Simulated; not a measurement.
## Single-point calculation of Al2O3

The run: single-point calculation of Al2O3 (R-3, 10 atoms in the cell). Method and program: DFT LDA, scalar-relativistic, plane waves, PAW, PAW set soft_1, no spin polarisation.

The structure derives from a Materials Project entry. Figures and captions count atoms from 1; the log counts them from 0 in places.

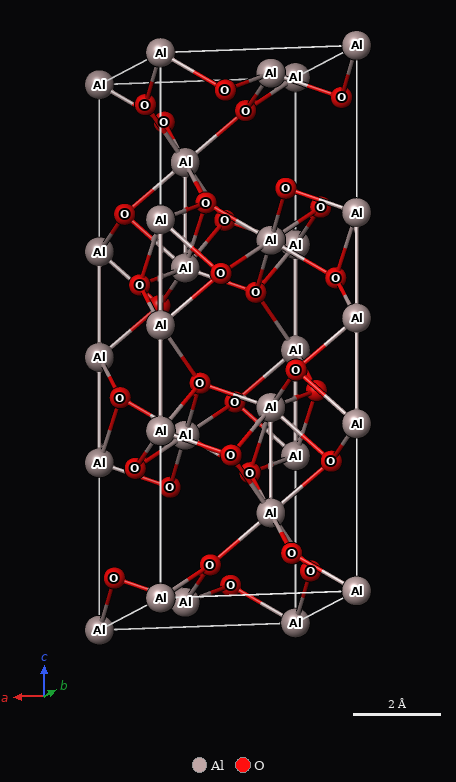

Fig. 1: The input geometry (ball-and-stick view of the cell 3 times as large as that of the calculation, set on its symmetry axes, seen at an oblique angle). An atom can appear more than once, as a periodic image. Near neighbours in the periodic cell (some may lie outside the picture): Al has 6 O at 1.84 Å; Al has 2 Al at 2.47 Å and 6 O at 1.84 Å; Al has 1 Al at 2.47 Å and 6 O at 1.76 to 1.92 Å; O has 4 Al at 1.76 to 1.92 Å.

## Input file
```yaml
crystal:
  lattice:
    - [2.31385, 1.3359019204, 4.2537666667]
    - [-2.31385, 1.3359019204, 4.2537666667]
    - [0.0, -2.6718038407, 4.2537666667]
  atoms:
    - { symbol: Al, position: [0.0, 0.0, 0.0] }
    - { symbol: Al, position: [0.5, 0.5, 0.5] }
    - { symbol: Al, position: [0.6935566717, 0.6935566717, 0.6935566717] }
    - { symbol: Al, position: [0.3064433283, 0.3064433283, 0.3064433283] }
    - { symbol: O, position: [0.3954650873, 0.1087328696, 0.7208154607] }
    - { symbol: O, position: [0.8912671304, 0.2791845393, 0.6045349127] }
    - { symbol: O, position: [0.2791845393, 0.6045349127, 0.8912671304] }
    - { symbol: O, position: [0.7208154607, 0.3954650873, 0.1087328696] }
    - { symbol: O, position: [0.1087328696, 0.7208154607, 0.3954650873] }
    - { symbol: O, position: [0.6045349127, 0.8912671304, 0.2791845393] }
basis:
  ecutwfc: 520.0
kpoints:
  mp_grid: { grid: [6, 6, 6] }
hamiltonian:
  xc: lda
  pseudopotentials: { kind: paw, paw: { folder: soft_1 } }
scf:
  occupations: { method: gaussian, width: 0.05 }
output:
  forces: true
  stress: true
  eigenvalues: true
  write_density: true
  write_potential: true
  elf: true
  volumetric_format: npy
```

Launch command:
```bash
dft run input.yaml --threads 2 --pin off --max-ram 4096MiB --backend cpu --events-out ev --progress --plain --runs-dir out
```

## Output
```
Warning: [file] the record states the generating functional pbe (its physics header spells it `PBE`), which answers neither for hamiltonian.xc's functional nor for the lda family's — results may be inconsistent (PPs are generated against a specific XC)
Warning: [file] the record states the generating functional pbe (its physics header spells it `PBE`), which answers neither for hamiltonian.xc's functional nor for the lda family's — results may be inconsistent (PPs are generated against a specific XC)
Engine: dft, aarch64-unknown-linux-gnu
Pseudopotentials: kind: paw
Pseudopotential: Al, paw, valence charge 3, recommended cutoff 420 eV (normal), [file]
Pseudopotential: O, paw, valence charge 6, recommended cutoff 420 eV (normal), [file]
Functional definition: SPW92
  exchange = slater_x
  correlation = pw_c
Crystal: 10 atoms, lattice volume = 78.892 Å³
Basis set: ecut = 520 eV, 2157 PW (Γ)
Bands: 34, of which v1, the nominal top of the filled ones, is band 24 counted from 1 (23 counted from 0)
Symmetry: 6 space group operations
Space group: R-3 (ITA 148), of the structure as read, at distance tolerance 4.3e-5 Å
k-points: 40 of 216
Non-local potential: Al, projectors of the file, l = 0: 2, l = 1: 2, l = 2: 1
Non-local potential: O, projectors of the file, l = 0: 2, l = 1: 2, l = 2: 1
PAW form: soft (Blöchl's): semilocal exchange-correlation on the pseudo side does not see the compensation charge
PAW frozen core: Al, regenerated for the run's functional, and the local potential with it (the file was generated under x = pbe(κ = 0.804, μ = 0.2195149727645171), c = pbe(β = 0.06672455060314922))
PAW frozen core: O, regenerated for the run's functional, and the local potential with it (the file was generated under x = pbe(κ = 0.804, μ = 0.2195149727645171), c = pbe(β = 0.06672455060314922))
PAW one-centre angular grid: Al, 110 points (default); XC on 64 Gauss nodes
PAW one-centre angular grid: O, 110 points (default); XC on 64 Gauss nodes
Initial density: superposition of atomic densities (chi_scale 0.1, normalization cell, long waves kept (reshape's long-wave potential 0.01 eV rms))
Initial wavefunctions: pseudopotential atomic-orbital guess
Functional: x = slater, c = lda
SCF iter   1: F=—  HF=-5403.081344 eV  |F-HF|=—  |Δ(HF+E_count)|=         —  Δρ=1.38e-1  dr2=1.35e1  ethr=3.10e-3  ⟨swp⟩=7.4  Hψ=7112  notcnv=0  defer=10
preconditioner: auto → none  [insulator: Δε(μ)=8.662 eV  Ē_g=19.642 eV  σ=0.050 eV  W_gap=1.00  n_scr=14 (ndim 8)  ℏωp=29.0 eV  f_vac=0.000  D(μ)=0.00/eV (n_scr^D=0)  ε∞_Penn≈3.2]
SCF iter   2: F=—  HF=-5398.824807 eV  |F-HF|=—  |Δ(HF+E_count)|=    4.26e0  Δρ=6.24e-2  dr2=1.18e0  ethr=3.10e-3  ⟨swp⟩=4.0  Hψ=3695  notcnv=0  defer=153
SCF iter   3: F=—  HF=-5398.427138 eV  |F-HF|=—  |Δ(HF+E_count)|=   3.98e-1  Δρ=1.89e-2  dr2=1.35e-1  ethr=2.47e-3  ⟨swp⟩=2.2  Hψ=2350  notcnv=0  defer=158
SCF iter   4: F=—  HF=-5398.385464 eV  |F-HF|=—  |Δ(HF+E_count)|=   4.17e-2  Δρ=3.44e-3  dr2=9.19e-3  ethr=2.81e-4  ⟨swp⟩=2.3  Hψ=1912  notcnv=0  defer=159
SCF iter   5: F=—  HF=-5398.382112 eV  |F-HF|=—  |Δ(HF+E_count)|=   3.35e-3  Δρ=4.38e-4  dr2=5.17e-5  ethr=1.91e-5  ⟨swp⟩=2.0  Hψ=2008  notcnv=0  defer=159
SCF iter   6: F=—  HF=-5398.382118 eV  |F-HF|=—  |Δ(HF+E_count)|=   6.41e-6  Δρ=1.33e-4  dr2=4.50e-6  ethr=1.08e-7  ⟨swp⟩=2.0  Hψ=2136  notcnv=0  defer=159
SCF iter   7: F=-5398.382118 eV  HF=-5398.382118 eV  |F-HF|=3.24e-8  |Δ(HF+E_count)|=   5.04e-7  Δρ=1.73e-5  dr2=9.45e-8  ethr=2.08e-10  ⟨swp⟩=16.9  Hψ=12203  notcnv=0
SCF 1 converged in 7 iterations: F = -5398.382118 eV  dr2 = 9.45e-8
  greatest PAW one-centre occupation: 0.857 electrons in one spin orbital (limit 2), on the O atom at site 9 (counted from 0), in its partial waves of l = 0
SCF converged after 7 iterations
Free energy (F): -5398.382118 eV
Harris-Foulkes:  -5398.382118 eV  (|F-HF|=3.24e-8)
Internal energy: -5398.382118 eV  (E = F + TS)
E sigma→0 (E₀):  -5398.382118 eV
Fermi energy:    11.848297 eV
--- Per-component energies (eV) ---
  E_band       = 74.725297
  E_kinetic    = 1158.734411
  E_local      = -2010.178594  (includes V_loc(G=0)·N_el)
  E_nonlocal   = 373.745841
  E_hartree    = 765.257523
  E_xc         = -590.068324
  E_vxc        = -684.184167  (∫ρ·V_xc dr)
  E_paw        = -2701.755039  (= ΣΔE_a)
  E_vpaw       = -293.900604  (= ΣTr[D̂ρ^β])
  E_aug_tail   = 0.001355  (compensation charges beyond the density's cutoff)
  E_ewald      = -2394.923685
  E_core_change = 0.804395  (= ΣΔE_core)
  E_smearing   = -0.000000  (= −TS)
  E_closure    = -0.000000  (closes the sum)
  Σ components = -5398.382118   (vs F -5398.382118, Δ=0.00e0)
--- Forces (eV/Å), atoms counted from 1 ---
  atom   1  Al     0.00000000     0.00000000     0.00000000
  atom   2  Al     0.00000000    -0.00000000     0.00000000
  atom   3  Al     0.00000000     0.00000000     0.21128509
  atom   4  Al    -0.00000000    -0.00000000    -0.21128509
  atom   5  O     -0.13136813    -0.29066690     0.80534243
  atom   6  O      0.18604085    -0.25910159    -0.80534243
  atom   7  O     -0.31740899    -0.03156531    -0.80534243
  atom   8  O      0.31740899     0.03156531     0.80534243
  atom   9  O     -0.18604085     0.25910159     0.80534243
  atom  10  O      0.13136813     0.29066690    -0.80534243
  max |Σ_I F_I| component: 5.55e-17 eV/Å
--- Stress (GPa, compression-positive) ---
       29.635242      -0.000000      -0.000000
        0.000000      29.635242       0.000000
       -0.000000       0.000000      29.748257
  P = ⅓ Tr σ = 29.6729 GPa (296.729 kbar)
--- Band table (eV; the first three rows and the last of 40) ---
  k-point 0: bands = ["-11.7839", "-8.7712", "-8.3951", "-8.3951", "-8.3812", "-8.3812", "0.8824", "2.1151", "2.3707", "2.3707", "2.6738", "2.9911", "2.9911", "4.8123", "4.9659", "6.5403", "6.5403", "7.0466", "7.0466", "7.1884", "7.1884", "8.0896", "8.0896", "8.1635", "15.5199", "17.8119", "20.1878", "20.1936", "20.8992", "20.8992", "21.4985", "21.4985", "21.9446", "22.8818"]
  k-point 1: bands = ["-11.6214", "-8.9086", "-8.6422", "-8.6081", "-8.2686", "-8.2094", "0.9686", "1.8332", "2.2331", "2.3137", "2.8328", "3.4118", "3.5484", "5.1548", "5.4564", "6.1054", "6.2886", "6.7817", "6.9650", "7.0629", "7.1120", "7.7382", "8.0383", "8.1760", "16.0785", "18.2069", "19.6083", "19.8390", "20.5900", "20.9949", "21.2297", "21.5919", "22.0279", "22.5772"]
  k-point 2: bands = ["-11.1613", "-9.5728", "-8.7863", "-8.6143", "-8.2627", "-8.1573", "1.1128", "1.4516", "2.5133", "2.5807", "2.9812", "4.0897", "4.5580", "5.2890", "5.4661", "5.6074", "6.2240", "6.2878", "6.5816", "6.9349", "7.1775", "7.3778", "7.9019", "8.0443", "17.2088", "18.4624", "19.0275", "19.5571", "20.0316", "20.5844", "20.9384", "21.2248", "21.5117", "22.1227"]
  k-point 39: bands = ["-11.2710", "-9.6692", "-8.5044", "-8.5044", "-8.3029", "-8.3029", "1.5297", "2.2868", "3.0004", "3.0004", "3.1984", "3.1984", "4.0169", "4.7893", "4.9561", "5.8763", "5.9286", "5.9286", "6.5080", "6.5080", "7.1331", "7.1331", "8.0215", "8.0215", "17.1588", "17.7082", "20.0099", "20.0426", "21.4401", "21.4401", "21.7323", "21.7323", "21.8567", "22.0745"]
```

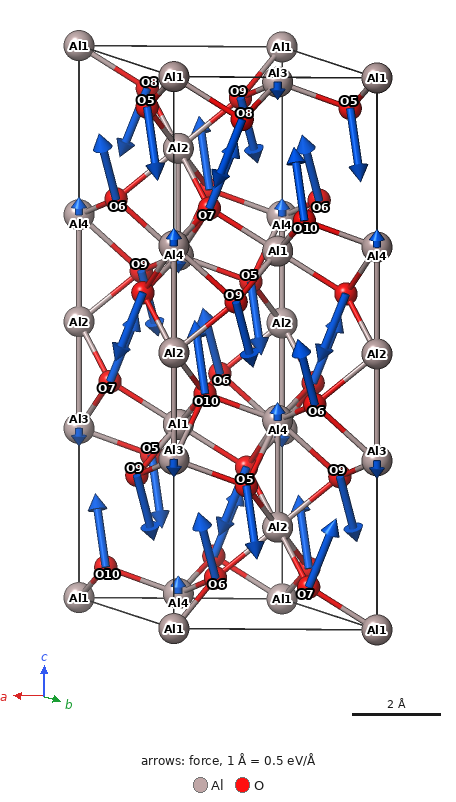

Fig. 2: Forces on the atoms as blue arrows (ball-and-stick view of the cell 3 times as large as that of the calculation, set on its symmetry axes, seen at an oblique angle; atoms are numbered from 1 in the order of the input). The largest act on all 6 O atoms (0.87 eV/Å). The geometry is not a stationary point of this energy.

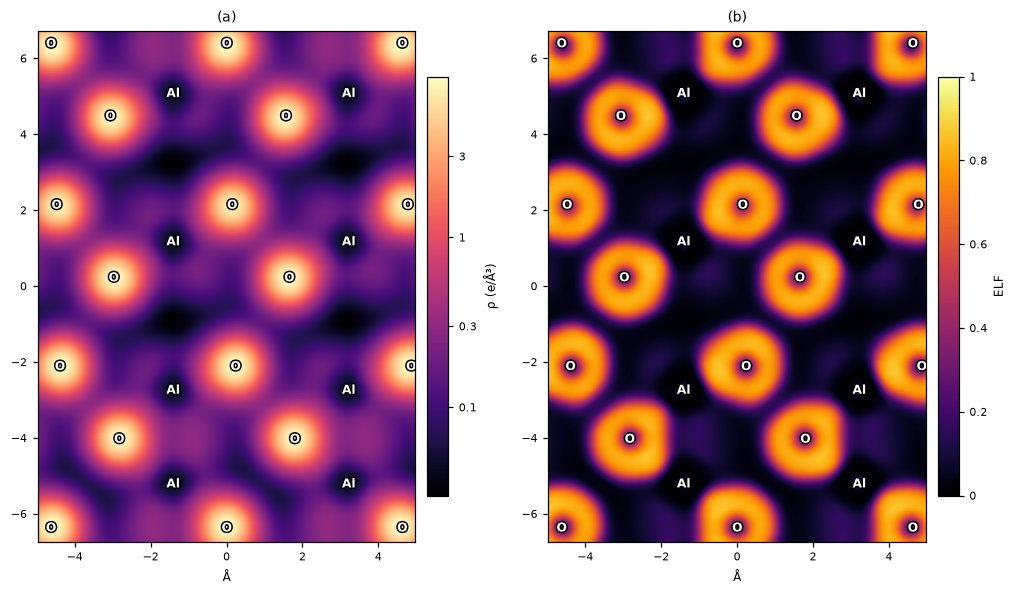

Fig. 3: (a) valence electron density; (b) ELF on the (100) plane of the conventional cell. Al–O (1.76 Å): ρ at the midpoint is about 0.79 e/Å³; the ELF is about 0.85 at the midpoint. Al–Al (2.47 Å): the density is about 0.26 e/Å³ at the midpoint; the ELF is about 0.15 at the midpoint. Al–O (1.84 Å): ρ at the midpoint is about 0.67 e/Å³; the ELF is about 0.80 at the midpoint. Al–O (1.92 Å): the density is about 0.58 e/Å³ at the midpoint; the ELF is about 0.75 at the midpoint. Away from the nuclei the density in this plane falls to 0.03 e/Å³ at its lowest. The fields are those of the smooth PAW valence density.

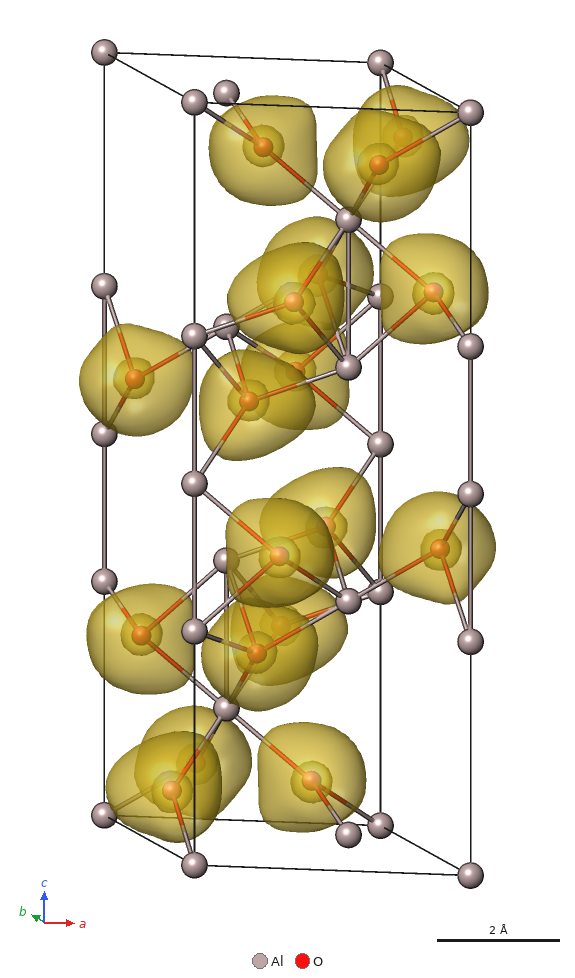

Fig. 4: Isosurface of the ELF at 0.65 (yellow), seen slightly off an axis. Only the valence region is drawn (cores and ρ < 0.01 e/Å³ removed). Sticks mark near contacts. The outline is the cell set on symmetry axes. Profiles from the grid: Al–O (1.76 Å): the ELF is about 0.85 at the midpoint. Al–Al (2.47 Å): the ELF is about 0.15 at the midpoint.

## Results in brief

| quantity | value |
| --- | --- |
| outcome | converged |
| space group (tolerance 0.01 Å) | R-3 (148) |
| electrons treated | 48 |
| free energy | −5398.3821 eV |
| Fermi energy | 11.848 eV |
| gap on the k-point mesh | 7.34 eV |
| pressure | 29.67 GPa |
| largest force (length of the vector) | 0.866 eV/Å |
| hardware | 2 threads of Arm Neoverse N1, 98 GiB of memory available, shared host |
| wall time | 13 s (CPU time 24 s) |
| peak memory | 0.4 GiB |

The program warns: the PAW datasets were made with another functional. The cell is under a pressure of 30 GPa at this level, so it is not at its equilibrium volume.
